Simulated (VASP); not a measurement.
# Which magnetic order does NiI2 take?, part 2 of 3

Wanted: the lowest of several collinear orders of NiI2. The start is a cell from a database of measured crystal structures.

VASP 6.6.1, plane waves and PAW; the level of theory is named at each step.

So far. Step 2 (Magnetic order, 3 atoms, start order ferro): The largest moment at the end is 1.59 μB, and the moments of the cell sum to 2.00 μB.

The database entry behind the starting cell differs from later determinations by our own check (an axis about 0.9 % short against later determinations), so it need not match the best structure at ambient conditions.

## Step 3: Magnetic order, 6 atoms, start order antiferro q=(0,0,1/2)

This step: PBE, DFT+U (Ni d 6 eV), spin-polarised, from moments of both signs; plane waves and PAW (Ni, I) (VASP 6.6.1).

System of this step: NiI2. The structure is trigonal, space group R-3m (No. 166). The conventional cell has a = 3.892 Å, b = 3.892 Å, c = 19.634 Å, α = 90.00°, β = 90.00°, γ = 120.00°. Nearest to Ni lie 6 I at 2.78 Å. Nearest to I lie 3 Ni at 2.78 Å. Farther neighbours and most contacts between anions are not listed.

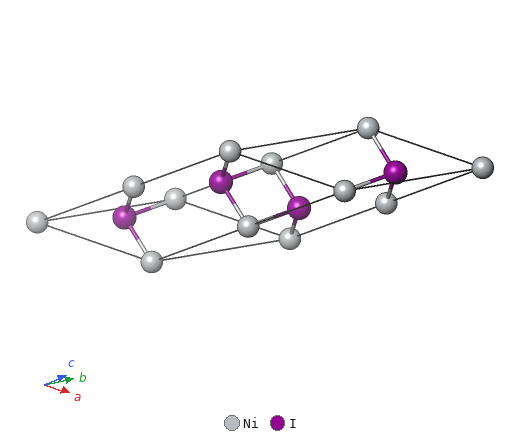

The cell of this step (nickel light grey, iodine purple). Bonds to atoms that aren't drawn are left out. Some periodic images of atoms are drawn too.

The input, INCAR:

```
SYSTEM = NiI2
PREC = Accurate
ENCUT = 350
EDIFF = 1E-06
NELM = 150
ISMEAR = -1
SIGMA = 0.1
LREAL = .FALSE.
ALGO = Normal
GGA = PE
NBANDS = 33
ISPIN = 2
MAGMOM = 2 -2 0 0 0 0
LDAU = .TRUE.
LDAUTYPE = 2
LDAUL = 2 -1
LDAUU = 6 0
LDAUJ = 0 0
LDAUPRINT = 1
LASPH = .TRUE.
LMAXMIX = 4
LORBIT = 11
LWAVE = .FALSE.
LCHARG = .TRUE.
KPAR = 4
AMIX = 0.2
BMIX = 1E-04
AMIX_MAG = 0.8
BMIX_MAG = 1E-04
```

The input, POSCAR:

```
NiI2
1.0
    1.9460000000      1.1235236238      6.5446666667
   -1.9460000000      1.1235236238      6.5446666667
    0.0000000000     -4.4940944954     13.0893333334
Ni I
2 4
Direct
    0.0000000000      0.0000000000      0.0000000000
    0.0000000000      0.0000000000      0.5000000000
    0.2500000000      0.2500000000      0.1250000000
    0.2500000000      0.2500000000      0.6250000000
    0.7500000000      0.7500000000      0.3750000000
    0.7500000000      0.7500000000      0.8750000000
```

The input, KPOINTS:

```
Automatic mesh
0
Gamma
10 10 5
0 0 0
```

The projector-augmented-wave data sets are Ni and I (PBE family, release 64).

On the command line:

```bash
$ mpirun -np 4 vasp_std
```

The program printed:

```text
[banner, memory and clock lines left out]
running    4 mpi-ranks, on    1 nodes
 distrk:  each k-point on    1 cores,    4 groups
 distr:  one band on    1 cores,    1 groups

 POSCAR found type information on POSCAR NiI
 POSCAR found :  2 types and       6 ions
 LDA part: xc-table for (Slater+PW92), standard interpolation
|                                                                             |
|           W    W    AA    RRRRR   N    N  II  N    N   GGGG   !!!           |
|           W    W   A  A   R    R  NN   N  II  NN   N  G    G  !!!           |
|           W    W  A    A  R    R  N N  N  II  N N  N  G       !!!           |
|           W WW W  AAAAAA  RRRRR   N  N N  II  N  N N  G  GGG   !            |
|           WW  WW  A    A  R   R   N   NN  II  N   NN  G    G                |
|           W    W  A    A  R    R  N    N  II  N    N   GGGG   !!!           |
|                                                                             |
|     Your reciprocal lattice and k-lattice belong to different lattice       |
|     classes:                                                                |
|                                                                             |
|        The reciprocal lattice is base-centered monoclinic,                  |
|        whereas your k-lattice is rhombohedral (trigonal).                   |
|                                                                             |
|     Results are often still useful ...                                      |
|                                                                             |

 POSCAR, INCAR and KPOINTS ok, starting setup
 FFT: planning ... GRIDC
 FFT: planning ... GRID_SOFT
 FFT: planning ... GRID
 WAVECAR not read
 entering main loop
       N       E                     dE             d eps       ncg     rms          rms(c)
DAV:   1     0.289578693697E+03    0.28958E+03   -0.15248E+04 18620   0.974E+02
DAV:   2     0.177140495255E+02   -0.27186E+03   -0.25828E+03 20594   0.246E+02
DAV:   3    -0.942105335083E+01   -0.27135E+02   -0.26443E+02 22500   0.915E+01
DAV:   4    -0.102060106600E+02   -0.78496E+00   -0.78406E+00 24346   0.167E+01
DAV:   5    -0.102224328444E+02   -0.16422E-01   -0.16419E-01 23509   0.254E+00    0.133E+01
DAV:   6    -0.117076457745E+02   -0.14852E+01   -0.60352E+00 22514   0.464E+01    0.109E+01
DAV:   7    -0.122746359058E+02   -0.56699E+00   -0.11044E+00 25927   0.927E+00    0.785E+00
DAV:   8    -0.127841795949E+02   -0.50954E+00   -0.32080E-01 28518   0.115E+01    0.548E+00
DAV:   9    -0.130914984664E+02   -0.30732E+00   -0.89439E-01 24053   0.212E+01    0.258E+00
DAV:  10    -0.131673122812E+02   -0.75814E-01   -0.48681E-01 21679   0.711E+00    0.127E+00
DAV:  11    -0.131578237009E+02    0.94886E-02   -0.55367E-02 23408   0.406E+00    0.572E-01
DAV:  12    -0.131612520117E+02   -0.34283E-02   -0.15268E-02 23291   0.146E+00    0.255E-01
DAV:  13    -0.131619981399E+02   -0.74613E-03   -0.15973E-03 23482   0.630E-01    0.165E-01
DAV:  14    -0.131625415878E+02   -0.54345E-03   -0.70062E-04 23944   0.380E-01    0.101E-01
DAV:  15    -0.131626218041E+02   -0.80216E-04   -0.21772E-04 26340   0.138E-01    0.604E-02
DAV:  16    -0.131626884090E+02   -0.66605E-04   -0.65357E-05 28150   0.126E-01    0.282E-02
DAV:  17    -0.131627182723E+02   -0.29863E-04   -0.56336E-05 28130   0.118E-01    0.157E-02
DAV:  18    -0.131627317954E+02   -0.13523E-04   -0.26279E-05 28324   0.478E-02    0.155E-02
DAV:  19    -0.131627390570E+02   -0.72616E-05   -0.64200E-06 24921   0.370E-02    0.806E-03
DAV:  20    -0.131627432068E+02   -0.41498E-05   -0.58340E-06 25876   0.512E-02    0.472E-03
DAV:  21    -0.131627444341E+02   -0.12273E-05   -0.46438E-06 22683   0.186E-02    0.260E-03
DAV:  22    -0.131627446809E+02   -0.24681E-06   -0.33828E-07 10460   0.881E-03
   1 F= -.13162745E+02 E0= -.13162520E+02  d E =-.448528E-03  mag=     0.0000
```

Wall time 20 min (4 MPI ranks of AMD EPYC 7R43, shared host); peak memory 3.8 GiB; 81 min of CPU time.

OUTCAR, selected parts (step 3):

```text
  LATTYP: Found a base centered monoclinic cell.
 ALAT       =    13.2808082753
 B/A-ratio  =     0.2930544527
 C/A-ratio  =     0.5075852014
 COS(beta)  =    -0.1691950671

 Subroutine GETGRP returns: Found  4 space group operations
 (whereof  4 operations were pure point group operations)

The static configuration has the point symmetry C_2h.

 Found    141 irreducible k-points:

   k-points           NKPTS =    141   k-points in BZ     NKDIM =    141   number of bands    NBANDS=     33

   dimension x,y,z NGX =    42 NGY =   42 NGZ =   84
   dimension x,y,z NGXF=    84 NGYF=   84 NGZF=  168

   ENCUT  =  350.0 eV  25.72 Ry    5.07 a.u.  10.56 10.56 21.11*2*pi/ulx,y,z

   NELECT =      48.0000    total number of electrons

atom =   1  type =  1  l = 2

 onsite density matrix

spin component  1

  0.9741  0.0000 -0.0000  0.0124 -0.0000
  0.0000  0.9852 -0.0000  0.0000  0.0124
 -0.0000 -0.0000  0.9663  0.0000 -0.0002
  0.0124  0.0000  0.0000  0.9851  0.0000
 -0.0000  0.0124 -0.0002  0.0000  0.9744

spin component  2

  0.7231  0.0000 -0.0000 -0.3494  0.0000
  0.0000  0.4488 -0.0013  0.0000 -0.3514
 -0.0000 -0.0013  0.9630  0.0000 -0.0007
 -0.3494  0.0000  0.0000  0.4535 -0.0000
  0.0000 -0.3514 -0.0007 -0.0000  0.7223

 occupancies and eigenvectors

  o =  0.2084  v =  0.0000  0.0000  0.0000  0.0000  0.0000  0.0000 -0.8254 -0.0020  0.0000 -0.5645      0.0000  0.0000  0.0000  0.0000  0.0000  0.0000  0.0000  0.0000  0.0000  0.0000
  o =  0.2138  v =  0.0000  0.0000  0.0000  0.0000  0.0000  0.5657  0.0000  0.0000  0.8246  0.0000      0.0000  0.0000  0.0000  0.0000  0.0000  0.0000  0.0000  0.0000  0.0000  0.0000
  o =  0.9625  v =  0.0000  0.0000  0.0000  0.0000  0.0000  0.0000  0.5250  0.3648 -0.0000 -0.7690      0.0000  0.0000  0.0000  0.0000  0.0000  0.0000  0.0000  0.0000  0.0000  0.0000
  o =  0.9628  v =  0.0000  0.0000  0.0000  0.0000  0.0000  0.8246 -0.0000 -0.0000 -0.5657  0.0000      0.0000  0.0000  0.0000  0.0000  0.0000  0.0000  0.0000  0.0000  0.0000  0.0000
  o =  0.9631  v =  0.0000  0.0000  0.0000  0.0000  0.0000  0.0000 -0.2074  0.9311 -0.0000  0.3001      0.0000  0.0000  0.0000  0.0000  0.0000  0.0000  0.0000  0.0000  0.0000  0.0000
  o =  0.9661  v = -0.8387  0.0000 -0.0000  0.5445 -0.0000  0.0000  0.0000  0.0000  0.0000  0.0000      0.0000  0.0000  0.0000  0.0000  0.0000  0.0000  0.0000  0.0000  0.0000  0.0000
  o =  0.9662  v =  0.0000  0.4360 -0.6021 -0.0000 -0.6689  0.0000  0.0000  0.0000  0.0000  0.0000      0.0000  0.0000  0.0000  0.0000  0.0000  0.0000  0.0000  0.0000  0.0000  0.0000
  o =  0.9664  v =  0.0000  0.3326  0.7984 -0.0000 -0.5019  0.0000  0.0000  0.0000  0.0000  0.0000      0.0000  0.0000  0.0000  0.0000  0.0000  0.0000  0.0000  0.0000  0.0000  0.0000
  o =  0.9931  v = -0.5445 -0.0000  0.0000 -0.8387 -0.0000  0.0000  0.0000  0.0000  0.0000  0.0000      0.0000  0.0000  0.0000  0.0000  0.0000  0.0000  0.0000  0.0000  0.0000  0.0000
  o =  0.9934  v = -0.0000  0.8362 -0.0037 -0.0000  0.5484  0.0000  0.0000  0.0000  0.0000  0.0000      0.0000  0.0000  0.0000  0.0000  0.0000  0.0000  0.0000  0.0000  0.0000  0.0000

atom =   2  type =  1  l = 2

 onsite density matrix

spin component  1

  0.7231  0.0000  0.0000 -0.3494  0.0000
  0.0000  0.4488 -0.0013  0.0000 -0.3514
  0.0000 -0.0013  0.9630  0.0000 -0.0007
 -0.3494  0.0000  0.0000  0.4535 -0.0000
  0.0000 -0.3514 -0.0007 -0.0000  0.7223

spin component  2

  0.9741  0.0000 -0.0000  0.0124  0.0000
  0.0000  0.9852 -0.0000 -0.0000  0.0124
 -0.0000 -0.0000  0.9663 -0.0000 -0.0002
  0.0124 -0.0000 -0.0000  0.9851  0.0000
  0.0000  0.0124 -0.0002  0.0000  0.9744

 occupancies and eigenvectors

  o =  0.2084  v =  0.0000  0.8254  0.0020  0.0000  0.5645  0.0000  0.0000  0.0000  0.0000  0.0000      0.0000  0.0000  0.0000  0.0000  0.0000  0.0000  0.0000  0.0000  0.0000  0.0000
  o =  0.2138  v = -0.5657  0.0000  0.0000 -0.8246  0.0000  0.0000  0.0000  0.0000  0.0000  0.0000      0.0000  0.0000  0.0000  0.0000  0.0000  0.0000  0.0000  0.0000  0.0000  0.0000
  o =  0.9625  v =  0.0000  0.5250  0.3648  0.0000 -0.7690  0.0000  0.0000  0.0000  0.0000  0.0000      0.0000  0.0000  0.0000  0.0000  0.0000  0.0000  0.0000  0.0000  0.0000  0.0000
  o =  0.9628  v = -0.8246  0.0000 -0.0000  0.5657 -0.0000  0.0000  0.0000  0.0000  0.0000  0.0000      0.0000  0.0000  0.0000  0.0000  0.0000  0.0000  0.0000  0.0000  0.0000  0.0000
  o =  0.9631  v =  0.0000 -0.2074  0.9311  0.0000  0.3001  0.0000  0.0000  0.0000  0.0000  0.0000      0.0000  0.0000  0.0000  0.0000  0.0000  0.0000  0.0000  0.0000  0.0000  0.0000
  o =  0.9661  v =  0.0000  0.0000  0.0000  0.0000  0.0000 -0.8387  0.0000 -0.0000  0.5445  0.0000      0.0000  0.0000  0.0000  0.0000  0.0000  0.0000  0.0000  0.0000  0.0000  0.0000
  o =  0.9662  v =  0.0000  0.0000  0.0000  0.0000  0.0000  0.0000 -0.4360  0.6021  0.0000  0.6689      0.0000  0.0000  0.0000  0.0000  0.0000  0.0000  0.0000  0.0000  0.0000  0.0000
  o =  0.9664  v =  0.0000  0.0000  0.0000  0.0000  0.0000  0.0000 -0.3326 -0.7984  0.0000  0.5019      0.0000  0.0000  0.0000  0.0000  0.0000  0.0000  0.0000  0.0000  0.0000  0.0000
  o =  0.9931  v =  0.0000  0.0000  0.0000  0.0000  0.0000 -0.5445  0.0000  0.0000 -0.8387 -0.0000      0.0000  0.0000  0.0000  0.0000  0.0000  0.0000  0.0000  0.0000  0.0000  0.0000
  o =  0.9934  v =  0.0000  0.0000  0.0000  0.0000  0.0000  0.0000 -0.8362  0.0037  0.0000 -0.5484      0.0000  0.0000  0.0000  0.0000  0.0000  0.0000  0.0000  0.0000  0.0000  0.0000

 E-fermi :   5.3571

 spin component 1
 k-point     1 :       0.0000    0.0000    0.0000
  band No.  band energies     occupation
    ...
     20       4.1464      0.99999
     21       4.3239      0.99997
     22       4.4371      0.99990
     23       4.6099      0.99943
     24       4.6115      0.99942
     25       6.4722      0.00001
     26       6.4837      0.00001
     27       8.2264      0.00000
     28       8.6137      0.00000
     29       9.5965      0.00000
    ...

 k-point     2 :       0.1000   -0.0000   -0.0000
  band No.  band energies     occupation
    ...
     20       3.8216      1.00000
     21       4.0524      1.00000
     22       4.1395      0.99999
     23       4.3782      0.99994
     24       4.4984      0.99981
     25       6.3271      0.00006
     26       6.4726      0.00001
     27       8.5673      0.00000
     28       9.0981      0.00000
     29      10.0896      0.00000
    ...

 k-point     3 :       0.2000   -0.0000   -0.0000
  band No.  band energies     occupation
    ...
     20       3.1119      1.00000
     21       3.2651      1.00000
     22       3.9495      1.00000
     23       4.1741      0.99999
     24       4.2727      0.99998
     25       6.2105      0.00020
     26       6.4724      0.00001
     27       8.8724      0.00000
     28       9.3273      0.00000
     29      10.4499      0.00000
    ...

 k-point     4 :       0.3000   -0.0000   -0.0000
  band No.  band energies     occupation
    ...
     20       3.0179      1.00000
     21       3.2602      1.00000
     22       3.6736      1.00000
     23       3.8786      1.00000
     24       4.1748      0.99999
     25       6.2561      0.00012
     26       6.5040      0.00001
     27       8.3836      0.00000
     28       8.7926      0.00000
     29      10.5135      0.00000
    ...

  Total        2.2325420      2.2546496      0.1218472      0.0000000     -0.0262179      0.0000000
  in kB       20.8313010     21.0375821      1.1369264      0.0000000     -0.2446329      0.0000000
  external PRESSURE =      14.3352698 kB  Pullay stress =       0.0000000 kB

  energy-cutoff  :      350.00
  volume of cell :      171.71
      direct lattice vectors                 reciprocal lattice vectors
     1.946000000  1.123523624  6.544666667     0.256937307  0.148342824  0.050932057
    -1.946000000  1.123523624  6.544666667    -0.256937307  0.148342824  0.050932057
     0.000000000 -4.494094495 13.089333333     0.000000000 -0.148342824  0.025466028

 POSITION                                       TOTAL-FORCE (eV/Angst)
 -----------------------------------------------------------------------------------
      0.00000      0.00000      0.00000        -0.000000     -0.000000     -0.000000
      0.00000     -2.24705      6.54467         0.000000     -0.000000     -0.000000
      0.00000     -0.00000      4.90850         0.000000      0.002692      0.467814
      0.00000     -2.24705     11.45317         0.000000      0.002692      0.467814
      0.00000     -0.00000     14.72550         0.000000     -0.002692     -0.467814
      0.00000     -2.24705     21.27017         0.000000     -0.002692     -0.467814
 -----------------------------------------------------------------------------------
    total drift:                                0.000000      0.000000      0.000000

  FREE ENERGIE OF THE ION-ELECTRON SYSTEM (eV)
  ---------------------------------------------------
  free  energy   TOTEN  =       -13.1627446809 eV

  energy  without entropy=      -13.1622961528  energy(sigma->0) =      -13.16252042

 total charge
# of ion       s       p       d       tot
------------------------------------------
    1        0.340   0.310   8.176   8.826
    2        0.340   0.310   8.176   8.826
    3        1.515   2.778   0.023   4.315
    4        1.515   2.778   0.023   4.315
    5        1.515   2.778   0.023   4.315
    6        1.515   2.778   0.023   4.315
--------------------------------------------------
tot          6.738  11.731  16.444  34.912

 magnetization (x)
# of ion       s       p       d       tot
------------------------------------------
    1        0.008   0.004   1.574   1.585
    2       -0.008  -0.004  -1.574  -1.585
    3        0.003   0.043   0.000   0.045
    4       -0.003  -0.043  -0.000  -0.045
    5       -0.003  -0.043  -0.000  -0.045
    6        0.003   0.043   0.000   0.045
--------------------------------------------------
tot          0.000   0.000   0.000   0.000

[... 6 further parts left out ...]
```

The magnetic state follows from one typed start and may not be the lowest.

Numbers from this step:

```
electronic cycles              : 22
electrons                      : 48
free energy (TOTEN)            : -13.16 eV
energy at zero smearing        : -13.16 eV
Fermi energy                   : 5.357 eV
gap on the k-mesh              : 1.499 eV
least direct gap on the k-mesh : 1.617 eV
```

Spin moment in the PAW sphere by atom:

```csv
atom,spin moment in the PAW sphere (μB)
Ni1,1.58
Ni2,-1.58
I3,0.04
I4,-0.04
I5,-0.04
I6,0.04
```

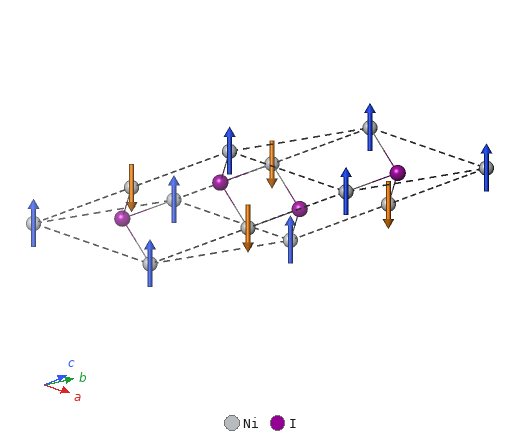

Spin moment in the PAW sphere as arrows, the longest 1.58 μB. Up and down stand for the sign. Arrows give size and sign along the axis of quantisation, drawn up and down the page. The two directions have two colours. Bonds to atoms that aren't drawn are left out. Some periodic images of atoms are drawn too.

(Part 2 of 3 ends here.)

[Lines on the potential files, build, host, timing and source positions are cut from VASP's logs without a mark.]

[Logs are printed without paths, hosts, clocks, repeated set-up lines and the standing remarks that a program may print on its own settings, such as how far it seeks lower states.]

[Hosts, paths, dates, database ids (printed as entryN), source tags and the programs' standing remarks are cut or masked in the printed files.]

[Runs that stopped without an error message from VASP are left out.]

[In band tables of VASP the shares of atoms and orbitals are scaled to a sum of 1 inside the atoms' spheres.]
